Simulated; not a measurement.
# Polarisability and absorbance of two-dimensional WS2I2 (model structure)

Aim: how much light one layer of WS2I2 (model structure) absorbs, and at which energies. The structure is a model built here, which may or may not match a known phase.

Calculated with an electronic-structure code; DFT, PBE, plane-wave PAW, default files, scalar-relativistic, independent-particle optical response without local fields.

## Step 1: Starting point

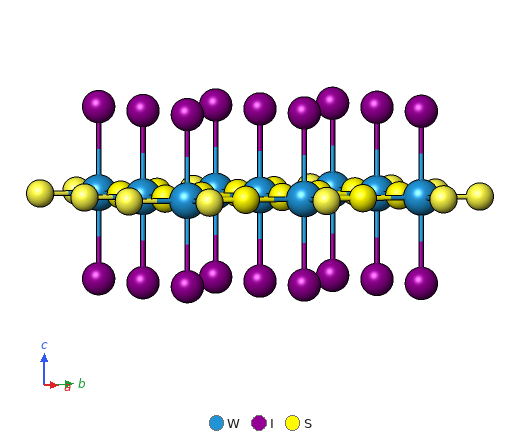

Start, viewed from the side, with the c axis up; tungsten blue, iodine purple, sulfur yellow. 2×2×1 cells are drawn. Some periodic images of atoms are drawn too.

The cell holds 5 atoms: 1 W, 2 I and 2 S. Cell: a = 4.208 Å, b = 4.384 Å, c = 35.802 Å, α = 90.0°, β = 90.0°, γ = 90.0°. All O replaced by S in a single layer of WI2O2. Vacuum lies along c. The height across the vacuum is the one that the program set for its solve, not the one typed.

## Step 2: Relaxation

Spectra hang on bond lengths, so the cell is first brought to its minimum.

This step: DFT, PBE, plane-wave PAW, default files, scalar-relativistic, relaxation.

File input.yaml:

```yaml
crystal:
  lattice:
    - [4.20843091, 0.0, 0.0]
    - [0.0, 4.38413773, 0.0]
    - [0.0, 0.0, 21.34500075]
  atoms:
    - { symbol: W, position: [0.0, 0.0, 0.5] }
    - { symbol: I, position: [0.0, 0.0, 0.64057105] }
    - { symbol: I, position: [0.0, 0.0, 0.35942895] }
    - { symbol: S, position: [0.5, 0.0, 0.5] }
    - { symbol: S, position: [0.0, 0.5, 0.5] }
  periodic: [true, true, false]
kpoints:
  mp_grid: { grid: [6, 6, 1] }
scf:
  occupations: { method: fermi_dirac, width: 0.05 }
hamiltonian:
  xc: pbe
  pseudopotentials: { kind: paw }
output:
  forces: true
  stress: true
relax:
  f_tol: 0.02
  max_steps: 50
  cell: {}
```

Launch:

```bash
dft run input.yaml --threads 4 --pin off --max-ram 8192MiB --backend cpu --events-out ev --progress --plain --runs-dir out
```

Numbers of over 12 decimals in the logs are rounded to 6 here.

The program printed:

```text
Warning: crystal.periodic: the lattice vector that does not repeat stood 0.000° off the slab's normal, 21.345 Å along it as the deck builds it. The run solves the slab on a vector along the normal, 35.802 Å long, with every atom where it was (on the deck's vector they left 15.34 Å outside them, and the widest stretch free of ions among them is 3.00 Å). A fractional position that the run reports is one of the run's ce [...]
crystal.periodic: the lattice vector that does not repeat stood 0.000° off the slab's normal, 21.345 Å along it as the deck builds it. The run solves the slab on a vector along the normal, 35.802 Å long, with every atom where it was (on the deck's vector they left 15.34 Å outside them, and the widest stretch free of ions among them is 3.00 Å). A fractional position that the run reports is one of the run's cell, which [...]
Engine: dft, x86_64-unknown-linux-gnu
Pseudopotentials: kind: paw
Pseudopotential: W, paw, valence charge 14, recommended cutoff 420 eV (normal), W.paw
Pseudopotential: I, paw, valence charge 17, recommended cutoff 420 eV (normal), I.paw
Pseudopotential: S, paw, valence charge 6, recommended cutoff 420 eV (normal), S.paw
Functional definition: PBE
  parameter kappa = 0.804
  parameter beta = 0.066725
  exchange = pbe_x(kappa = kappa, mu = beta*pi^2/3)
  correlation = pbe_c(beta = beta)
Crystal: 5 atoms, lattice volume = 660.558 Å³
Basis set: ecut = 420 eV, 12855 PW (Γ), exchange–correlation on 60×60×480 points (8 copies of the dense FFT grid, shifted against one another)
Bands: 36, of which v1, the nominal top of the filled ones, is band 30 counted from 1 (29 counted from 0)
Symmetry: 8 space group operations
Space group: Pmmm (ITA 47), of the structure as read, at distance tolerance 8.7e-5 Å
k-points: 16 of 36
Non-local potential: W, projectors of the file, l = 0: 3, l = 1: 2, l = 2: 2, l = 3: 1
Non-local potential: I, projectors of the file, l = 0: 2, l = 1: 2, l = 2: 2, l = 3: 2
Non-local potential: S, projectors of the file, l = 0: 2, l = 1: 2, l = 2: 2
PAW form: soft (Blöchl's): semilocal exchange-correlation on the pseudo side does not see the compensation charge
PAW one-centre angular grid: W, 590 points (default); XC on 64 Gauss nodes
PAW one-centre angular grid: I, 590 points (default); XC on 64 Gauss nodes
PAW one-centre angular grid: S, 110 points (default); XC on 64 Gauss nodes
Initial density: superposition of atomic densities (neutral atoms: chi_scale 0, normalization atom), corrected by the library's trained network
Initial wavefunctions: pseudopotential atomic-orbital guess
Functional: x = pbe(κ = 0.804, μ = 0.219515), c = pbe(β = 0.066725)
SCF iter   1: F=—  HF=-27213.739707 eV  |F-HF|=—  |Δ(HF+E_count)|=         —  Δρ=2.77e-3  dr2=9.07e-2  ethr=1.77e-3  ⟨swp⟩=16.9  Hψ=3883  notcnv=0  defer=1
preconditioner: auto → LDOS  [metal: Δε(μ)=0.035 eV  Ē_g=8.060 eV  σ=0.050 eV  W_gap=0.17  n_scr=72 (ndim 8)  ℏωp=8.2 eV  f_vac=0.738  D(μ)=2.63/eV (n_scr^D=8)  β→1.0]
SCF iter   2: F=—  HF=-27213.734102 eV  |F-HF|=—  |Δ(HF+E_count)|=   5.61e-3  Δρ=1.61e-3  dr2=4.64e-2  ethr=1.51e-4  ⟨swp⟩=4.1  Hψ=1484  notcnv=0  defer=16
SCF iter   3: F=—  HF=-27213.728002 eV  |F-HF|=—  |Δ(HF+E_count)|=   6.10e-3  Δρ=2.94e-4  dr2=1.12e-3  ethr=7.73e-5  ⟨swp⟩=2.9  Hψ=1022  notcnv=0  defer=16
SCF iter   4: F=—  HF=-27213.727981 eV  |F-HF|=—  |Δ(HF+E_count)|=   2.08e-5  Δρ=9.60e-5  dr2=1.16e-4  ethr=1.87e-6  ⟨swp⟩=3.1  Hψ=1189  notcnv=0  defer=16
SCF iter   5: F=—  HF=-27213.727986 eV  |F-HF|=—  |Δ(HF+E_count)|=   4.11e-6  Δρ=3.15e-5  dr2=9.04e-6  ethr=1.93e-7  ⟨swp⟩=3.1  Hψ=1174  notcnv=0  defer=16
SCF iter   6: F=—  HF=-27213.727970 eV  |F-HF|=—  |Δ(HF+E_count)|=   1.60e-5  Δρ=7.96e-6  dr2=3.17e-7  ethr=1.51e-8  ⟨swp⟩=3.9  Hψ=1354  notcnv=0  defer=16
SCF iter   7: F=-27213.727971 eV  HF=-27213.727970 eV  |F-HF|=1.29e-7  |Δ(HF+E_count)|=   9.34e-7  Δρ=2.19e-6  dr2=3.61e-8  ethr=1.67e-10  ⟨swp⟩=7.2  Hψ=2684  notcnv=0
SCF 1 converged in 7 iterations: F = -27213.727971 eV  dr2 = 3.61e-8
  greatest PAW one-centre occupation: 1.000 electrons in one spin orbital (limit 2), on the W atom at site 0 (counted from 0), in its partial waves of l = 0
relax step   1: F+E_penalty+E_count = -27213.72797060 eV  Δ(F+E_penalty+E_count) = +0.000e0 eV  max|allowed force component| = 1.009e0 eV/Å  Δτ_max = 0.0000 Å  P = +14.342 N/m  Ω = 660.558 Å³  fix = [c, alpha, beta]  reactions: c +0.000 N/m  (7 SCF iters, dr2 threshold 1.00e-7 eV, accepted)
Crystal: 5 atoms, lattice volume = 711.844 Å³
Basis set: ecut = 420 eV, 14027 PW (Γ), exchange–correlation on 60×60×480 points (8 copies of the dense FFT grid, shifted against one another)
Initial density: handed on by an earlier stage of this run
Initial wavefunctions: those handed on with the density
iter 1 solved again at ethr=4.44e-4 eV; its pass at ethr=3.10e-3 eV (dr2=2.66e-1 eV) is discarded
SCF iter   1: F=—  HF=-27214.914238 eV  |F-HF|=—  |Δ(HF+E_count)|=         —  Δρ=4.87e-3  dr2=2.63e-1  ethr=4.44e-4  ⟨swp⟩=2.6  Hψ=4067  notcnv=0
preconditioner: auto → LDOS  [insulator: Δε(μ)=0.217 eV  Ē_g=7.923 eV  σ=0.050 eV  W_gap=0.77  n_scr=72 (ndim 8)  ℏωp=7.9 eV  f_vac=0.750  D(μ)=0.82/eV (n_scr^D=4)  ε∞_Penn≈2.0  β→1.0]
SCF iter   2: F=—  HF=-27214.920918 eV  |F-HF|=—  |Δ(HF+E_count)|=   6.68e-3  Δρ=4.94e-3  dr2=3.56e-1  ethr=4.38e-4  ⟨swp⟩=4.4  Hψ=1495  notcnv=0
SCF iter   3: F=—  HF=-27214.860558 eV  |F-HF|=—  |Δ(HF+E_count)|=   6.04e-2  Δρ=4.91e-4  dr2=2.42e-3  ethr=4.38e-4  ⟨swp⟩=3.8  Hψ=1226  notcnv=0  defer=13
SCF iter   4: F=—  HF=-27214.860355 eV  |F-HF|=—  |Δ(HF+E_count)|=   2.04e-4  Δρ=1.32e-4  dr2=6.11e-4  ethr=4.03e-6  ⟨swp⟩=4.0  Hψ=1389  notcnv=0  defer=13
SCF iter   5: F=—  HF=-27214.860305 eV  |F-HF|=—  |Δ(HF+E_count)|=   4.97e-5  Δρ=6.05e-5  dr2=4.95e-5  ethr=1.02e-6  ⟨swp⟩=2.7  Hψ=712  notcnv=0  defer=13
SCF iter   6: F=—  HF=-27214.860246 eV  |F-HF|=—  |Δ(HF+E_count)|=   5.93e-5  Δρ=1.86e-5  dr2=3.11e-6  ethr=8.25e-8  ⟨swp⟩=3.2  Hψ=1037  notcnv=0  defer=13
SCF iter   7: F=-27214.860247 eV  HF=-27214.860247 eV  |F-HF|=1.74e-7  |Δ(HF+E_count)|=   1.72e-6  Δρ=5.59e-6  dr2=2.98e-7  ethr=8.33e-10  ⟨swp⟩=7.1  Hψ=2686  notcnv=0
SCF 2 converged in 7 iterations: F = -27214.860247 eV  dr2 = 2.98e-7
relax step   2: F+E_penalty+E_count = -27214.86024749 eV  Δ(F+E_penalty+E_count) = -1.132e0 eV  max|allowed force component| = 5.805e-1 eV/Å  Δτ_max = 0.1296 Å  P = +5.552 N/m  Ω = 711.844 Å³  energy of the carried Pulay correction = -1.528e-3 eV  fix = [c, alpha, beta]  reactions: c +0.000 N/m  (7 SCF iters, dr2 threshold 5.00e-7 eV, accepted)
Crystal: 5 atoms, lattice volume = 748.446 Å³
Basis set: ecut = 420 eV, 14627 PW (Γ), exchange–correlation on 60×60×480 points (8 copies of the dense FFT grid, shifted against one another)
iter 1 solved again at ethr=2.05e-4 eV; its pass at ethr=3.10e-3 eV (dr2=1.23e-1 eV) is discarded
SCF iter   1: F=—  HF=-27215.151164 eV  |F-HF|=—  |Δ(HF+E_count)|=         —  Δρ=3.78e-3  dr2=1.23e-1  ethr=2.05e-4  ⟨swp⟩=3.2  Hψ=4194  notcnv=0
preconditioner: auto → LDOS  [insulator: Δε(μ)=0.220 eV  Ē_g=7.826 eV  σ=0.050 eV  W_gap=0.80  n_scr=72 (ndim 8)  ℏωp=7.7 eV  f_vac=0.760  D(μ)=0.72/eV (n_scr^D=4)  ε∞_Penn≈2.0  β→1.0]
SCF iter   2: F=—  HF=-27215.156588 eV  |F-HF|=—  |Δ(HF+E_count)|=   5.42e-3  Δρ=2.79e-3  dr2=1.28e-1  ethr=2.05e-4  ⟨swp⟩=4.4  Hψ=1298  notcnv=0
SCF iter   3: F=—  HF=-27215.127345 eV  |F-HF|=—  |Δ(HF+E_count)|=   2.92e-2  Δρ=5.97e-4  dr2=9.04e-3  ethr=2.05e-4  ⟨swp⟩=4.1  Hψ=1413  notcnv=0  defer=5
SCF iter   4: F=—  HF=-27215.125685 eV  |F-HF|=—  |Δ(HF+E_count)|=   1.66e-3  Δρ=2.60e-4  dr2=1.48e-3  ethr=1.51e-5  ⟨swp⟩=3.9  Hψ=1388  notcnv=0  defer=5
SCF iter   5: F=—  HF=-27215.125536 eV  |F-HF|=—  |Δ(HF+E_count)|=   1.48e-4  Δρ=6.56e-5  dr2=2.13e-5  ethr=2.47e-6  ⟨swp⟩=1.9  Hψ=692  notcnv=0  defer=5
SCF iter   6: F=—  HF=-27215.125455 eV  |F-HF|=—  |Δ(HF+E_count)|=   8.17e-5  Δρ=2.16e-5  dr2=3.22e-6  ethr=3.56e-8  ⟨swp⟩=4.2  Hψ=1497  notcnv=0  defer=5
SCF iter   7: F=-27215.125458 eV  HF=-27215.125458 eV  |F-HF|=7.25e-7  |Δ(HF+E_count)|=   2.81e-6  Δρ=6.54e-6  dr2=2.04e-7  ethr=8.33e-10  ⟨swp⟩=6.9  Hψ=2565  notcnv=0
SCF 3 converged in 7 iterations: F = -27215.125458 eV  dr2 = 2.04e-7
relax step   3: F+E_penalty+E_count = -27215.12545830 eV  Δ(F+E_penalty+E_count) = -2.652e-1 eV  max|allowed force component| = 4.944e-1 eV/Å  Δτ_max = 0.1548 Å  P = +1.715 N/m  Ω = 748.446 Å³  energy of the carried Pulay correction = -2.551e-3 eV  fix = [c, alpha, beta]  reactions: c +0.000 N/m  (7 SCF iters, dr2 threshold 5.00e-7 eV, accepted)
[...]
relax step   4: F+E_penalty+E_count = -27215.17076988 eV  Δ(F+E_penalty+E_count) = -4.531e-2 eV  max|allowed force component| = 2.295e-2 eV/Å  Δτ_max = 0.0420 Å  P = -0.393 N/m  Ω = 768.731 Å³  energy of the carried Pulay correction = -3.096e-3 eV  fix = [c, alpha, beta]  reactions: c -0.000 N/m  (7 SCF iters, dr2 threshold 5.00e-7 eV, accepted)
[...]
relax step   5: F+E_penalty+E_count = -27215.17327204 eV  Δ(F+E_penalty+E_count) = -2.502e-3 eV  max|allowed force component| = 4.102e-4 eV/Å  Δτ_max = 0.0046 Å  P = -0.035 N/m  Ω = 764.408 Å³  energy of the carried Pulay correction = -2.981e-3 eV  fix = [c, alpha, beta]  reactions: c -0.000 N/m  (6 SCF iters, dr2 threshold 4.12e-7 eV, accepted)
[...]
relax step   6: F+E_penalty+E_count = -27215.17363359 eV  Δ(F+E_penalty+E_count) = -3.615e-4 eV  max|allowed force component| = 3.476e-4 eV/Å  Δτ_max = 0.0001 Å  P = -0.002 N/m  Ω = 764.003 Å³  energy of the carried Pulay correction = -2.970e-3 eV  fix = [c, alpha, beta]  reactions: c -0.000 N/m  (6 SCF iters, dr2 threshold 3.51e-8 eV, accepted)
Basis set: ecut = 420 eV, 14903 PW (Γ), exchange–correlation on 64×64×480 points (8 copies of the dense FFT grid, shifted against one another)
Initial wavefunctions: pseudopotential atomic-orbital guess (no wavefunctions were taken with the density)
iter 1 solved again at ethr=1.39e-6 eV; its pass at ethr=3.10e-3 eV (dr2=8.35e-4 eV) is discarded
SCF iter   1: F=—  HF=-27215.125433 eV  |F-HF|=—  |Δ(HF+E_count)|=         —  Δρ=5.55e-4  dr2=1.68e-4  ethr=1.39e-6  ⟨swp⟩=5.2  Hψ=5482  notcnv=0
preconditioner: auto → LDOS  [insulator: Δε(μ)=0.190 eV  Ē_g=7.623 eV  σ=0.050 eV  W_gap=0.74  n_scr=72 (ndim 8)  ℏωp=7.6 eV  f_vac=0.758  D(μ)=1.23/eV (n_scr^D=6)  ε∞_Penn≈2.0  β→1.0]
SCF iter   2: F=—  HF=-27215.177068 eV  |F-HF|=—  |Δ(HF+E_count)|=   5.16e-2  Δρ=1.06e-4  dr2=2.84e-4  ethr=2.81e-7  ⟨swp⟩=5.4  Hψ=1713  notcnv=0
SCF iter   3: F=—  HF=-27215.175377 eV  |F-HF|=—  |Δ(HF+E_count)|=   1.69e-3  Δρ=7.50e-5  dr2=2.96e-5  ethr=2.81e-7  ⟨swp⟩=2.6  Hψ=922  notcnv=0
SCF iter   4: F=—  HF=-27215.176951 eV  |F-HF|=—  |Δ(HF+E_count)|=   1.57e-3  Δρ=2.45e-5  dr2=6.50e-6  ethr=4.94e-8  ⟨swp⟩=3.2  Hψ=1136  notcnv=0
SCF iter   5: F=—  HF=-27215.177086 eV  |F-HF|=—  |Δ(HF+E_count)|=   1.36e-4  Δρ=1.27e-5  dr2=3.90e-6  ethr=1.08e-8  ⟨swp⟩=3.8  Hψ=1348  notcnv=0
SCF iter   6: F=—  HF=-27215.177196 eV  |F-HF|=—  |Δ(HF+E_count)|=   1.10e-4  Δρ=3.58e-6  dr2=5.33e-7  ethr=6.50e-9  ⟨swp⟩=1.9  Hψ=693  notcnv=0
SCF iter   7: F=—  HF=-27215.177197 eV  |F-HF|=—  |Δ(HF+E_count)|=   8.11e-7  Δρ=1.23e-6  dr2=2.37e-8  ethr=8.88e-10  ⟨swp⟩=2.9  Hψ=850  notcnv=0
SCF iter   8: F=—  HF=-27215.177198 eV  |F-HF|=—  |Δ(HF+E_count)|=   2.75e-7  Δρ=2.89e-7  dr2=8.66e-10  ethr=3.96e-11  ⟨swp⟩=3.1  Hψ=1152  notcnv=0
SCF iter   9: F=—  HF=-27215.177198 eV  |F-HF|=—  |Δ(HF+E_count)|=   3.67e-8  Δρ=6.46e-8  dr2=3.33e-11  ethr=1.44e-12  ⟨swp⟩=3.1  Hψ=1280  notcnv=0
SCF iter  10: F=-27215.177198 eV  HF=-27215.177198 eV  |F-HF|=2.22e-10  |Δ(HF+E_count)|=  8.99e-10  Δρ=1.33e-8  dr2=1.86e-12  ethr=1.00e-12  ⟨swp⟩=9.8  Hψ=3517  notcnv=0
SCF 7 converged in 10 iterations: F = -27215.177198 eV  dr2 = 1.86e-12
relax step   7: F+E_penalty+E_count = -27215.17719756 eV  Δ(F+E_penalty+E_count) = -3.564e-3 eV  max|allowed force component| = 1.303e-4 eV/Å  Δτ_max = 0.0000 Å  P = +0.020 N/m  Ω = 764.003 Å³  fix = [c, alpha, beta]  reactions: c -0.000 N/m  stress off target by 4.17e-2 N/m on what of the cell is left free  SCF on the basis re-selected at this cell (its energy is not comparable with the rows above)  (10 SCF iters)
basis re-selected at this cell: Δ(F+E_penalty+E_count) = -3.564e-3 eV, ΔP = +0.022 N/m vs the last step (what re-selecting the basis moved, of the pressure what is left beyond the Pulay correction that the steps carried, after the strain that the cell walked since its last selection, with what the two solves' SCF thresholds leave and, on support functions, any second-order correction that the steps lacked; it is no measure of the basis error at this ecutwfc). The dense FFT grid was sized anew with the basis: this SCF ran on 32×32×240 points, the steps before it on 30×30×240, so part of this shift can come from that change (see relax.cell in the input reference). [rest of the remark cut]
SCF converged after 10 iterations
Free energy (F): -27215.177198 eV
Harris-Foulkes:  -27215.177198 eV  (|F-HF|=2.22e-10)
Internal energy: -27215.165290 eV  (E = F + TS)
E sigma→0 (E₀):  -27215.171244 eV
Entropy (-TS):   -0.011907 eV (-2.381 meV/atom)
Fermi energy:    -5.672158 eV
--- Per-component energies (eV) ---
  E_band       = -1774.994078
  E_kinetic    = 1036.420416
  E_local      = -105795.309905  (includes V_loc(G=0)·N_el)
  E_nonlocal   = -125.633705
  E_hartree    = 52370.303108
  E_xc         = -713.178050
  E_vxc        = -665.117735  (∫ρ·V_xc dr)
  E_paw        = -19394.273110  (= ΣΔE_a)
  E_vpaw       = -965.959307  (= ΣTr[D̂ρ^β])
  E_aug_tail   = -0.000081  (compensation charges beyond the density's cutoff)
  E_ewald      = 45406.506036
  E_smearing   = -0.011907  (= −TS)
  E_closure    = 0.000000  (closes the sum)
  Σ components = -27215.177198   (vs F -27215.177198, Δ=0.00e0)
--- Forces (eV/Å), atoms counted from 1 ---
  atom   1  W      0.00000000     0.00000000     0.00000000
  atom   2  I      0.00000000     0.00000000     0.00013034
  atom   3  I      0.00000000     0.00000000    -0.00013034
  atom   4  S      0.00000000     0.00000000     0.00000000
  atom   5  S      0.00000000     0.00000000     0.00000000
  max |Σ_I F_I| component: 7.89e-31 eV/Å
--- 2D stress c σ (N/m, compression-positive) ---
        0.041683      -0.000000      -0.000000
       -0.000000      -0.001724       0.000000
       -0.000000       0.000000      -0.000000
  P = ½ c Tr σ = 0.0200 N/m
--- Relaxed structure (6 steps of the walk, 6 accepted, 1 SCFs on fresh bases) ---
  F+E_penalty+E_count = -27215.17719756 eV   max|allowed force component| = 1.303e-4 eV/Å   (the final SCF, on the basis selected at the relaxed cell)
  cell:  # Å, volume = 764.0033 Å³
    - [4.618420, 0, 0]
    - [0, 4.620565, 0]
    - [0, 0, 35.801957]
  atoms:
    - { symbol: W, position: [0, 0, 0.298098] }
    - { symbol: I, position: [0, 0, 0.375268] }
    - { symbol: I, position: [0, 0, 0.220928] }
    - { symbol: S, position: [0.5, 0, 0.298098] }
    - { symbol: S, position: [0, 0.500000, 0.298098] }
```

It took 43 s on 4 threads of Intel Xeon Platinum 8488C (Sapphire Rapids), shared host; peak memory 1.3 GiB.

With the open boundary the program solves in a cell lengthened to 35.8 Å along the normal; volumes below are of that cell.

Step by step:

```csv
step,energy less that of the first step (eV),largest force component (eV/Å),volume (Å³)
1,0.0000,1.0093,660.56
2,-1.1323,0.5805,711.84
3,-1.3975,0.4944,748.45
4,-1.4428,0.0229,768.73
5,-1.4453,0.0004,764.41
6,-1.4457,0.0003,764.00
7*,-1.4492,0.0001,764.00
```

Relaxation steps marked * repeat the geometry before them on a plane-wave basis chosen anew for their cell, so energy and pressure can jump there.

The run keeps the 8 symmetry operations that it works with, so distortions that break them were not tested.

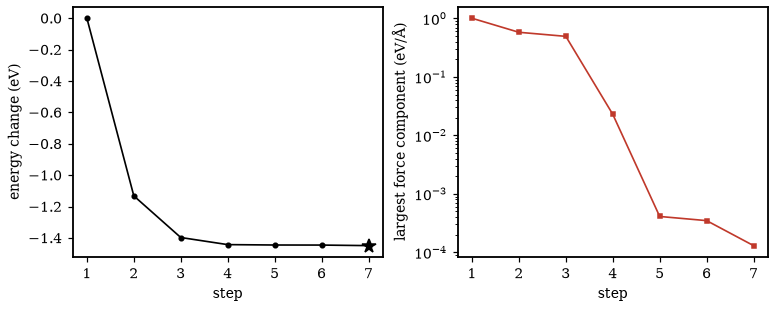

Energy and largest force along the relaxation. Stars mark steps on a basis chosen anew.

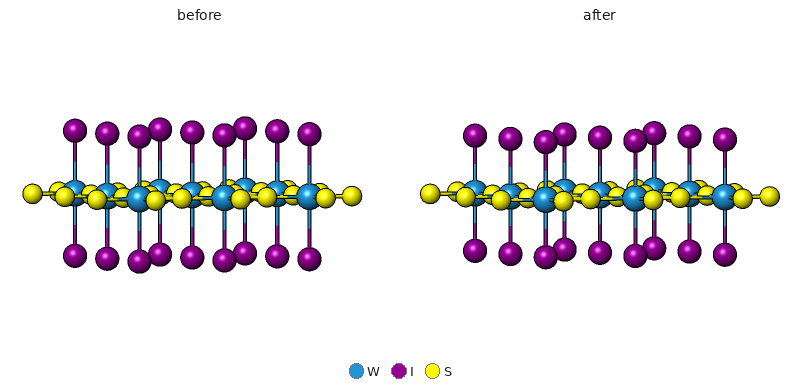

The structure before and after the relaxation, drawn at the same scale.

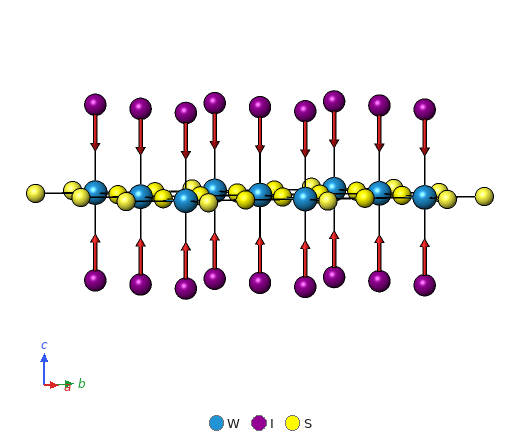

Displacements in the relaxation, exaggerated, measured against the changing cell; the longest in the cell stands for 0.24 Å. 2×2×1 cells are drawn. Some periodic images of atoms are drawn too.

```csv
cell as run,before,after,change
a (Å),4.208,4.618,+9.7 %
b (Å),4.384,4.621,+5.4 %
```

The atoms that moved most (Å, along periodic axes as changes of fractional coordinates times the final cell, across vacuum about the mean position):

```csv
atom,dx,dy,dz,length
I2,0.000,0.000,-0.238,0.238
I3,0.000,0.000,0.238,0.238
```

Final coordinates:

```xyz
5
Lattice="4.6184 0.0000 0.0000 0.0000 4.6206 0.0000 0.0000 0.0000 35.8020" Properties=species:S:1:pos:R:3
W     0.0000    0.0000   10.6725
I     0.0000    0.0000   13.4353
I     0.0000    0.0000    7.9097
S     2.3092    0.0000   10.6725
S     0.0000    2.3103   10.6725
```

The relaxation ends with a largest force component of 1.3e-4 eV/Å.

[end of part 1 of 2]

[Logs are printed without paths, hosts, clocks, repeated set-up lines and the standing remarks that a program may print on its own settings, such as how far it seeks lower states.]

[Hosts, paths, dates, database ids (printed as entryN), source tags and the programs' standing remarks are cut or masked in the printed files.]
